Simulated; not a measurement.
**Single-point calculation, with input and output: MoS2**

The run: single-point calculation of MoS2 (R3m, 3 atoms in the cell). Method and program: DFT LDA+U, scalar-relativistic, plane waves, PAW, Ueff = 4 eV on Mo atom 1 d, spin-polarised.

The structure derives from an entry of the Crystallography Open Database. It belongs to a series of runs on one base structure; here: from atoms, default search.

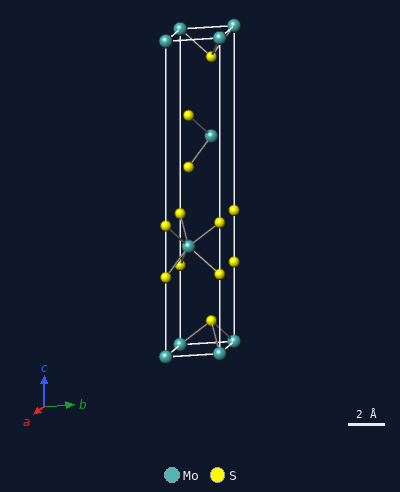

Figure 1. The structure (ball-and-stick view of the cell 3 times as large as that of the calculation, set on its symmetry axes, seen slightly off an axis).

**Input**
```yaml
crystal:
  lattice:
    - [1.58149989, 0.91307939, 6.12332821]
    - [-1.58149989, 0.91307939, 6.12332821]
    - [0.0, -1.82615878, 6.12332821]
  atoms:
    - { symbol: Mo, position: [0.0, 0.0, 0.0], spin: 2.0 }
    - { symbol: S, position: [0.7484, 0.7484, 0.7484] }
    - { symbol: S, position: [0.5849, 0.5849, 0.5849] }
basis:
  ecutwfc: 420
  ecutrho_ratio: 4
kpoints:
  mp_grid: { grid: [7, 7, 7] }
hamiltonian:
  xc: lda
  hubbard: { sites: [{ site: 0, l: d, u_eff: 4.0 }] }
scf:
  occupations: { method: gaussian, width: 0.05 }
output:
  forces: true
  stress: true
  eigenvalues: true
  populations: true
  hubbard: { sites: [{ site: 0, l: d }] }
  write_density: true
  write_potential: true
  elf: true
  volumetric_format: npy
magnetization:
  spin_polarized: true
```

Launched with:
```bash
dft run input.yaml --threads 2 --pin off --max-ram 3072MiB --backend cpu --events-out ev --progress --plain --runs-dir out
```

**What the program printed**
```
basis.fft_grid_basis auto: the FFT boxes are laid along the combinations [[1, -1, 0], [0, 1, 0], [0, -1, 1]] of the cell's own vectors, 3.163, 6.390 and 3.163 Å long. The dense box has 24×45×24 points. Along the cell's own vectors, as sized, it would have 45×45×45, 3.52 times as many. Of the 6 symmetry operations that the crystal satisfies within crystal.symmetry.tolerance (time reversal apart; of a slab, those that keep its plane) the dense box along the cell's own vectors carries 6, and the one as laid loses 4 of those. basis.fft_grid_basis: typed keeps the cell's own vectors: state it where this run's energies or levels are differenced outside the engine with another run's, or held beside a run that keeps those vectors. Those combinations have planes normal to reciprocal vector 3, as the cell's own vectors have. Each planar average written beside output.write_density, output.write_potential has a row for each plane of the box: 24. The volumetric files lie along those combinations, not along the cell's own vectors: a cube or XSF file states them, and fields.json those of NumPy files.
Mo: projections on atomic orbitals take those of the free atom [Ar 3d10] 4s2 4p6 4d5 5s1, of charge +0.00 (hamiltonian.pseudopotentials.projection_atoms); the dataset's partial waves leave at most 6.0e-6 of an orbital's norm unspanned inside its sphere
S: projections on atomic orbitals take those of the free atom [Ne] 3s2 3p4, of charge +0.00 (hamiltonian.pseudopotentials.projection_atoms); the dataset's partial waves leave at most 1.6e-7 of an orbital's norm unspanned inside its sphere
Engine: dft, aarch64-unknown-linux-gnu
Pseudopotentials: kind: paw
Pseudopotential: Mo, paw, valence charge 14, recommended cutoff 420 eV (normal), Mo.paw
Pseudopotential: S, paw, valence charge 6, recommended cutoff 420 eV (normal), S.paw
Functional definition: SPW92
  exchange = slater_x
  correlation = pw_c
Crystal: 3 atoms, lattice volume = 53.054 Å³
Basis set: ecut = 420 eV, 1011 PW (Γ), FFT grids on a1−a2, a2, −a2+a3
Bands: 18, of which v1, the nominal top of the filled ones, is band 13 counted from 1 (12 counted from 0)
Symmetry: 6 space group operations
Space group: R3m (ITA 160), of the structure as read, at distance tolerance 3.8e-5 Å
Magnetic group: BNS 160.65 (UNI 1295), of the structure as read, at distance tolerance 3.8e-5 Å
k-points: 44 of 343 (time reversal used)
Non-local potential: Mo, projectors of the file, l = 0: 3, l = 1: 2, l = 2: 2, l = 3: 1
Non-local potential: S, projectors of the file, l = 0: 2, l = 1: 2, l = 2: 2
PAW form: soft (Blöchl's): semilocal exchange-correlation on the pseudo side does not see the compensation charge
PAW frozen core: Mo, regenerated for the run's functional, and the local potential with it (the file was generated under x = pbe(κ = 0.804, μ = 0.2195149727645171), c = pbe(β = 0.06672455060314922))
PAW frozen core: S, regenerated for the run's functional, and the local potential with it (the file was generated under x = pbe(κ = 0.804, μ = 0.2195149727645171), c = pbe(β = 0.06672455060314922))
PAW one-centre angular grid: Mo, 590 points (default); XC on 64 Gauss nodes
PAW one-centre angular grid: S, 110 points (default); XC on 64 Gauss nodes
Initial density: superposition of atomic densities (chi_scale 0.1, normalization cell)
Starting moments: Σ|m| = 2 μB on 1 of 3 sites
Initial wavefunctions: pseudopotential atomic-orbital guess
Functional: x = slater, c = lda
SCF iter   1: F=—  HF=-6580.256669 eV  |F-HF|=—  |Δ(HF+E_count)|=         —  Δρ=8.11e-2 (↑8.11e-2 ↓4.12e-2)  dr2=5.29e0  dr2_m=1.15e0  M=0.096 μB ∫|m|=0.979 μB  β_m=0.30  ethr=3.10e-3  ⟨swp⟩=6.1  Hψ=8836  notcnv=0
preconditioner: auto → Kerker (q_TF=auto, 2.423 Å⁻¹)  [metal: Δε(μ)=0.033 eV  Ē_g=9.903 eV  σ=0.050 eV  W_gap=0.36  n_scr=16 (ndim 8)  ℏωp=21.6 eV  f_vac=0.003  D(μ)=1.37/eV (n_scr^D=4)]
spin=Collinear: Kerker preconditioning applied to the charge; magnetization (m = ρ↑ − ρ↓) channel mixes plain (no charge-response kernel on spin).
SCF iter   2: F=—  HF=-6579.691362 eV  |F-HF|=—  |Δ(HF+E_count)|=   5.65e-1  Δρ=5.24e-2 (↑5.24e-2 ↓3.15e-2)  dr2=1.46e0  dr2_m=6.23e-1  M=0.024 μB ∫|m|=0.874 μB  β_m=0.30  ethr=3.10e-3  ⟨swp⟩=3.1  Hψ=3597  notcnv=0  defer=80
preconditioner: auto → none  [insulator: Δε(μ)=0.104 eV  Ē_g=9.558 eV  σ=0.050 eV  W_gap=0.70  n_scr=16 (ndim 8)  ℏωp=21.6 eV  f_vac=0.004  D(μ)=0.50/eV (n_scr^D=2)  ε∞_Penn≈6.1]
SCF iter   3: F=—  HF=-6579.522057 eV  |F-HF|=—  |Δ(HF+E_count)|=   1.69e-1  Δρ=2.74e-2 (↑2.74e-2 ↓2.63e-2)  dr2=6.23e-2  dr2_m=3.25e-1  M=0.020 μB ∫|m|=0.793 μB  β_m=0.30  ethr=3.10e-3  ⟨swp⟩=2.4  Hψ=2805  notcnv=0  defer=80
SCF iter   4: F=—  HF=-6579.652338 eV  |F-HF|=—  |Δ(HF+E_count)|=   1.30e-1  Δρ=2.12e-2 (↑1.89e-2 ↓2.12e-2)  dr2=1.82e-2  dr2_m=1.88e-1  M=0.011 μB ∫|m|=0.673 μB  β_m=0.30  ethr=2.39e-4  ⟨swp⟩=1.8  Hψ=2361  notcnv=0  defer=82
SCF iter   5: F=—  HF=-6579.737529 eV  |F-HF|=—  |Δ(HF+E_count)|=   8.52e-2  Δρ=1.65e-2 (↑1.65e-2 ↓1.44e-2)  dr2=7.70e-3  dr2_m=1.16e-1  M=0.000 μB ∫|m|=0.558 μB  β_m=0.30  ethr=6.98e-5  ⟨swp⟩=2.2  Hψ=3013  notcnv=0  defer=82
SCF iter   6: F=—  HF=-6579.789503 eV  |F-HF|=—  |Δ(HF+E_count)|=   5.20e-2  Δρ=1.22e-2 (↑1.18e-2 ↓1.22e-2)  dr2=3.43e-4  dr2_m=6.98e-2  M=0.000 μB ∫|m|=0.472 μB  β_m=0.30  ethr=2.96e-5  ⟨swp⟩=1.5  Hψ=2121  notcnv=0  defer=82
SCF iter   7: F=—  HF=-6579.823355 eV  |F-HF|=—  |Δ(HF+E_count)|=   3.39e-2  Δρ=9.59e-3 (↑9.37e-3 ↓9.59e-3)  dr2=1.38e-4  dr2_m=4.37e-2  M=0.000 μB ∫|m|=0.397 μB  β_m=0.30  ethr=1.32e-6  ⟨swp⟩=2.5  Hψ=2801  notcnv=0  defer=82
SCF iter   8: F=—  HF=-6579.845067 eV  |F-HF|=—  |Δ(HF+E_count)|=   2.17e-2  Δρ=7.58e-3 (↑7.58e-3 ↓7.57e-3)  dr2=1.84e-5  dr2_m=2.79e-2  M=0.000 μB ∫|m|=0.333 μB  β_m=0.30  ethr=5.30e-7  ⟨swp⟩=2.8  Hψ=2869  notcnv=0  defer=82
Mixer restart at iter 8: flushing history
spin-set hold released at iteration 8 (site moments contracting): the magnetisation degrees of freedom join the quasi-Newton model from the next iteration; the mixer history was flushed
SCF iter   9: F=—  HF=-6579.859277 eV  |F-HF|=—  |Δ(HF+E_count)|=   1.42e-2  Δρ=6.18e-3 (↑6.05e-3 ↓6.18e-3)  dr2=5.42e-5  dr2_m=1.82e-2  M=0.000 μB ∫|m|=0.280 μB  β_m=0.54  ethr=7.07e-8  ⟨swp⟩=3.0  Hψ=3374  notcnv=0  defer=82
SCF iter  10: F=—  HF=-6579.887483 eV  |F-HF|=—  |Δ(HF+E_count)|=   2.82e-2  Δρ=2.44e-3 (↑2.44e-3 ↓8.41e-4)  dr2=4.40e-3  dr2_m=1.28e-3  M=0.000 μB ∫|m|=0.087 μB  β_m=0.57  ethr=7.07e-8  ⟨swp⟩=4.6  Hψ=4844  notcnv=0  defer=83
SCF iter  11: F=—  HF=-6579.889001 eV  |F-HF|=—  |Δ(HF+E_count)|=   1.52e-3  Δρ=1.25e-3 (↑7.06e-4 ↓1.25e-3)  dr2=1.69e-3  dr2_m=3.79e-4  M=0.000 μB ∫|m|=0.040 μB  β_m=0.58  ethr=7.07e-8  ⟨swp⟩=3.8  Hψ=4139  notcnv=0  defer=83
SCF iter  12: F=—  HF=-6579.889287 eV  |F-HF|=—  |Δ(HF+E_count)|=   2.86e-4  Δρ=4.28e-4 (↑3.34e-4 ↓4.28e-4)  dr2=2.63e-5  dr2_m=6.85e-5  M=0.000 μB ∫|m|=0.019 μB  β_m=0.79  ethr=7.07e-8  ⟨swp⟩=3.0  Hψ=3157  notcnv=0  defer=83
SCF iter  13: F=—  HF=-6579.889423 eV  |F-HF|=—  |Δ(HF+E_count)|=   1.36e-4  Δρ=1.17e-4 (↑1.17e-4 ↓1.06e-4)  dr2=3.97e-5  dr2_m=3.54e-6  M=0.000 μB ∫|m|=0.005 μB  β_m=0.64  ethr=7.07e-8  ⟨swp⟩=2.8  Hψ=3001  notcnv=0  defer=83
SCF iter  14: F=—  HF=-6579.889423 eV  |F-HF|=—  |Δ(HF+E_count)|=   6.80e-7  Δρ=5.51e-5 (↑4.33e-5 ↓5.51e-5)  dr2=7.98e-6  dr2_m=7.46e-7  M=0.000 μB ∫|m|=0.003 μB  β_m=0.62  ethr=7.07e-8  ⟨swp⟩=2.0  Hψ=2250  notcnv=0  defer=83
SCF iter  15: F=—  HF=-6579.889424 eV  |F-HF|=—  |Δ(HF+E_count)|=   1.02e-6  Δρ=3.65e-5 (↑3.11e-5 ↓3.65e-5)  dr2=1.15e-6  dr2_m=4.48e-7  M=0.000 μB ∫|m|=0.002 μB  β_m=0.71  ethr=3.07e-8  ⟨swp⟩=2.0  Hψ=2151  notcnv=0  defer=83
SCF iter  16: F=—  HF=-6579.889426 eV  |F-HF|=—  |Δ(HF+E_count)|=   2.51e-6  Δρ=1.57e-5 (↑1.57e-5 ↓1.37e-5)  dr2=8.08e-8  dr2_m=9.77e-8  M=0.000 μB ∫|m|=0.001 μB  β_m=0.86  ethr=3.85e-10  ⟨swp⟩=12.9  Hψ=11722  notcnv=0
iter 17 did not close the SCF: its close was put off for a magnetic moment that had not settled (scf_convergence_deferred on its scf_iter line)
SCF iter  17: F=-6579.889427 eV  HF=-6579.889427 eV  |F-HF|=2.89e-9  |Δ(HF+E_count)|=   6.79e-7  Δρ=5.01e-6 (↑3.20e-6 ↓5.01e-6)  dr2=1.73e-8  dr2_m=5.96e-9  M=0.000 μB ∫|m|=0.000 μB  β_m=0.83  ethr=3.11e-10  ⟨swp⟩=9.1  Hψ=9898  notcnv=0
iter 18 did not close the SCF: its close was put off for a magnetic moment that had not settled (scf_convergence_deferred on its scf_iter line)
SCF iter  18: F=-6579.889427 eV  HF=-6579.889427 eV  |F-HF|=1.76e-10  |Δ(HF+E_count)|=   3.74e-8  Δρ=1.29e-6 (↑1.29e-6 ↓9.42e-7)  dr2=1.36e-9  dr2_m=3.63e-10  M=0.000 μB ∫|m|=0.000 μB  β_m=0.87  ethr=6.64e-11  ⟨swp⟩=6.0  Hψ=9167  notcnv=0
SCF iter  19: F=-6579.889427 eV  HF=-6579.889427 eV  |F-HF|=2.19e-10  |Δ(HF+E_count)|=   1.93e-9  Δρ=4.33e-7 (↑4.33e-7 ↓3.49e-7)  dr2=3.39e-10  dr2_m=5.78e-12  M=0.000 μB ∫|m|=0.000 μB  ethr=5.22e-12  ⟨swp⟩=5.1  Hψ=8520  notcnv=0
SCF 1 converged in 19 iterations: F = -6579.889427 eV  dr2 = 3.39e-10
  greatest PAW one-centre occupation: 0.999 electrons in one spin orbital (limit 2), on the Mo atom at site 0 (counted from 0), in its partial waves of l = 0
```

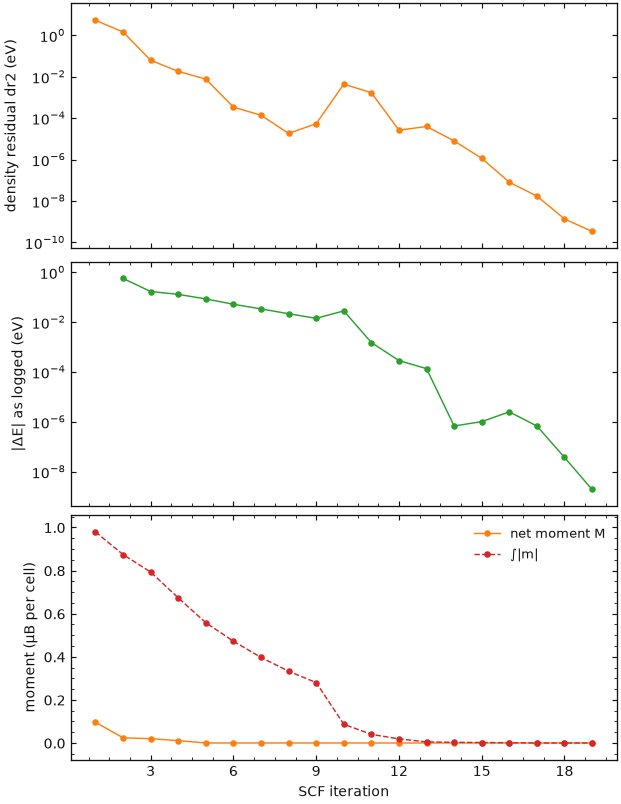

Figure 2. Convergence of the self-consistent field: density residual dr2, size of the energy change and magnetic moment against the SCF iteration. The residual falls unevenly and jumps up by a factor of two or more 2 times on the way down. The net moment stays at 0.0 μB per cell, and ∫|m| falls to zero.

```
WARN: the starting moments were not kept: the SCF closed with an absolute magnetisation of 4.5e-6 μB, where they sum to 2 μB in size (1 site). That is at most 0.1 of that sum. Measured as dr2_m measures the in/out step, that magnetisation stands 6.3e-12 eV from none, at or under the dr2_threshold of 1.0e-7 eV: it is no larger than a step whose dr2_m would equal this threshold. The system may hold no moment; this SCF shows only that its start led to no more than that. To try another start: raise the starting moments (crystal.atoms[].spin, magnetization.per_species, magnetization.initial_magnetization, or on a non-collinear deck that types none of these the spinor_matrix: blocks that start its atoms; where the total moment is fixed, keep their sum and leave initial_magnetization as it is; typed ones take the place of any that the run laid by itself, positive ones on a crystal's lanthanoids without a Hubbard term where scf.initial_density.shell_occupations: [] is typed) or, if the notice of its spin-set hold's release reads "site moments contracting" or "site moments show no strong build", lengthen the hold (scf.mixing.spin_hold: { on: { confirm: 4 } }). Each may lead to a state that holds a moment. A second SCF, from the converged charge density, with the starting moments and any scf.initial_density.shell_occupations laid on it anew, would have followed, and was not run: the deck does not ask for one (magnetization.retry_lost_moments is false, the default). To let it run, set magnetization.retry_lost_moments: true and run the deck again, where that key's refused combinations let it; where memory then withholds it, that run's warning says so.
SCF converged after 19 iterations
Magnetization: 0.0000 μB (13.0000 up, 13.0000 down)
Absolute magnetization: 0.0000 μB (∫|ρ↑−ρ↓|, with the PAW one-centre terms)
Spin contamination: 0.0000 ħ² per cell (⟨S²⟩ above its minimum at these occupations)
Per-site moments (μB) at R_I (Å): [(2.762999758673568e-7, 0.9752095162014335), (-2.126074747819984e-7, 0.9752095162014335), (-2.7324874238111515e-7, 0.9753699509158852)]
Free energy (F): -6579.889427 eV
Harris-Foulkes:  -6579.889427 eV  (|F-HF|=2.19e-10)
Internal energy: -6579.889427 eV  (E = F + TS)
E sigma→0 (E₀):  -6579.889427 eV
Fermi energy:    11.219576 eV
--- Per-component energies (eV) ---
  E_band       = -160.223476
  E_kinetic    = 660.587525
  E_local      = -2037.776031  (includes V_loc(G=0)·N_el)
  E_nonlocal   = 206.623057
  E_hartree    = 788.115885
  E_xc         = -377.061729
  E_vxc        = -406.888088  (∫ρ·V_xc dr)
  E_hubbard    = 4.933642  (on-site DFT+U / exact-exchange correction)
  E_vhub       = -0.627281  (the Hubbard potential's part of the band-sum identity)
  E_paw        = -4227.033512  (= ΣΔE_a)
  E_vpaw       = -158.374310  (= ΣTr[D̂ρ^β])
  E_aug_tail   = 0.000020  (compensation charges beyond the density's cutoff)
  E_ewald      = -1599.057495
  E_core_change = 0.779211  (= ΣΔE_core)
  E_smearing   = -0.000000  (= −TS)
  E_closure    = 0.000000  (closes the sum)
  Σ components = -6579.889427   (vs F -6579.889427, Δ=0.00e0)
--- Forces (eV/Å), atoms counted from 1 ---
  atom   1  Mo     0.00000000     0.00000000    -0.00097711
  atom   2  S      0.00000000     0.00000000     0.80644034
  atom   3  S     -0.00000000    -0.00000000    -0.80548108
  max |Σ_I F_I| component: 1.78e-5 eV/Å
--- Stress (GPa, compression-positive) ---
       -1.050090       0.000000       0.000000
        0.000000      -1.050090      -0.000000
        0.000000      -0.000000       6.042499
  P = ⅓ Tr σ = 1.3141 GPa (13.141 kbar)
--- Band table (eV; the first three rows and the last of 88) ---
  k-point 0 ↑: bands = ["-50.5008", "-24.7162", "-24.5283", "-24.5283", "-4.3127", "-2.4467", "3.6201", "7.0700", "7.0700", "8.4369", "8.4369", "9.5572", "9.7211", "12.9578", "12.9578", "13.3970", "13.3970", "16.1618"]
  k-point 1 ↑: bands = ["-50.4922", "-24.6998", "-24.6100", "-24.5466", "-3.9975", "-2.3599", "3.9688", "6.5162", "7.4089", "7.5801", "7.9905", "9.4658", "9.8832", "12.5453", "12.9427", "13.0591", "13.4724", "17.4325"]
  k-point 2 ↑: bands = ["-50.4736", "-24.7893", "-24.6628", "-24.5875", "-3.2051", "-2.1460", "4.3944", "5.8657", "6.3533", "7.2384", "8.2381", "8.9417", "9.1996", "12.0938", "12.5220", "13.7601", "14.2280", "18.0441"]
  k-point 43 ↓: bands = ["-50.4924", "-24.6998", "-24.6101", "-24.5466", "-3.7890", "-2.7085", "4.8243", "6.5096", "6.8134", "7.3920", "8.0203", "8.7380", "10.2080", "12.7792", "12.9287", "13.0482", "13.5767", "17.4999"]
Occupation matrices written to [file]
--- Löwdin populations: 3 sites ---
  site symbol       q [e]    m [muB]
     0     Mo     13.7452     0.0000
     1      S      6.0224    -0.0000
     2      S      6.0259    -0.0000
  spilling = 0.007944 (of n_electrons = 26.000000)
--- Occupation matrices: 1 shell (run DFT+U table (all-electron-ortho-atomic); ε = 7.60e-4) ---
  Mo0 d_4D: site group C3v (3m)
  Mo0 d_4D up     Tr n = 2.6236  λ = 0.472 0.472 0.532 0.532 0.614  [2× xz 0.50 E(1.00) | 2× x2-y2 0.50 E(1.00) | z2 1.00 A1(1.00)]
  Mo0 d_4D dn     Tr n = 2.6236  λ = 0.472 0.472 0.532 0.532 0.614  [2× xz 0.50 E(1.00) | 2× x2-y2 0.50 E(1.00) | z2 1.00 A1(1.00)]
  Tr n, λ and their labels are of the run-group-symmetrised matrices; stabiliser: 12 of 12 elements of G0×{1,Θ} (closed), max defect 5.4e-6 at τ = 1.6e-4
```

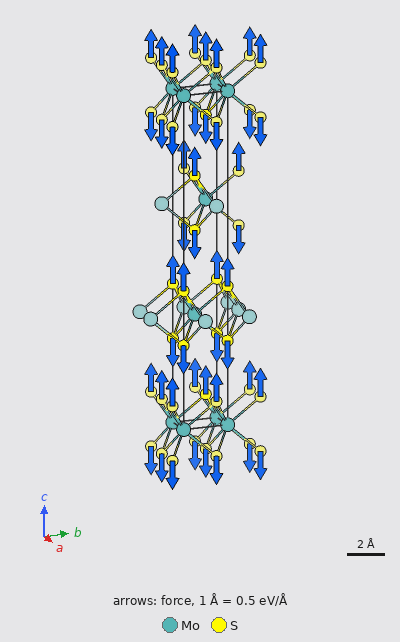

Figure 3. Forces on the atoms as blue arrows (ball-and-stick view of the cell 3 times as large as that of the calculation, set on its symmetry axes, seen slightly off an axis; neighbours outside the cell are drawn fainter). The largest act on S2, S3 (0.81 eV/Å). Atoms are counted from 1 in the order of the input and aren't labelled in the picture. The geometry is not a stationary point of this energy.

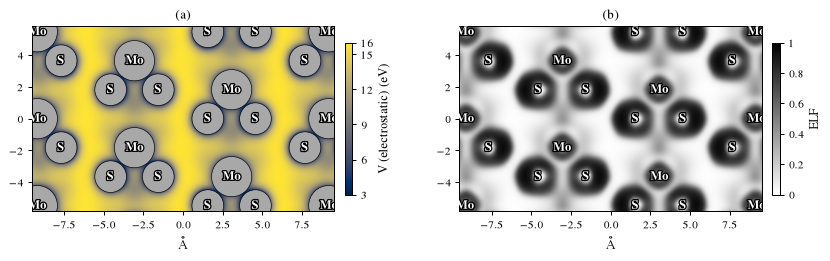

Figure 4. (a) electrostatic potential energy of an electron; (b) ELF on the (110) plane of the conventional cell. Grey discs, where drawn, cover atomic cores. The plane passes through Mo and S nuclei. Mo–S (2.36 Å): the ELF is about 0.45 at the midpoint. The strong features right at Mo lie inside the PAW spheres (semicore, d or f shells) and say nothing about bonding. Outside the cores the potential energy rises away from the atoms and is highest about 2.4 Å from the nearest atoms; outside the discs it spans about 13 eV, and its zero is arbitrary. In a PAW calculation such maps are meaningful between the atoms, not at the nuclei.

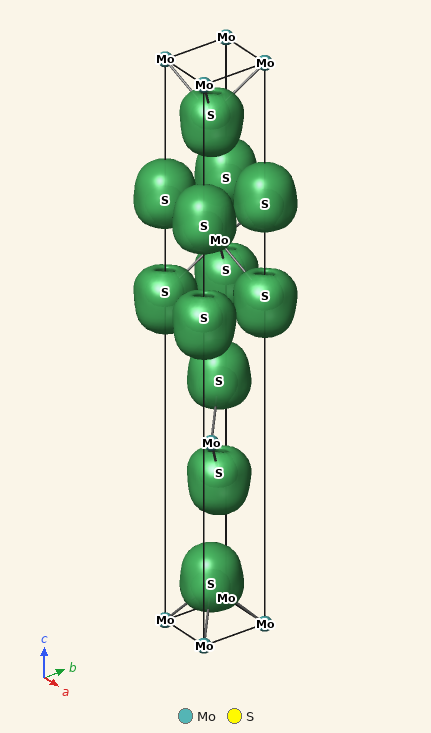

Figure 5. Isosurface of the electron localisation function at 0.75 (green), seen slightly off an axis. Core shells and regions of very low density are left out. Sticks mark near contacts. The outline is the cell set on symmetry axes. Values along the shortest contacts: Mo–S (2.36 Å): the ELF is about 0.45 at the midpoint.

**Key numbers**

```json
{"quantity": "outcome", "value": "converged"}
{"quantity": "space group (tolerance 0.01 Å)", "value": "R3m (160)"}
{"quantity": "electrons treated", "value": "26"}
{"quantity": "free energy", "value": "−6579.8894 eV"}
{"quantity": "Fermi energy", "value": "11.220 eV"}
{"quantity": "gap on the k-point mesh", "value": "0.85 eV"}
{"quantity": "net moment of the cell", "value": "0.00 μB"}
{"quantity": "integrated absolute moment", "value": "0.00 μB"}
{"quantity": "pressure", "value": "1.31 GPa"}
{"quantity": "largest force (length of the vector)", "value": "0.806 eV/Å"}
{"quantity": "hardware", "value": "2 threads of Arm Neoverse V2, 24 GiB of memory available, shared host"}
{"quantity": "wall time", "value": "12 s (CPU time 23 s)"}
{"quantity": "peak memory", "value": "0.42 GiB"}
```

**Remarks**

The program warns: some starting moments were not kept.
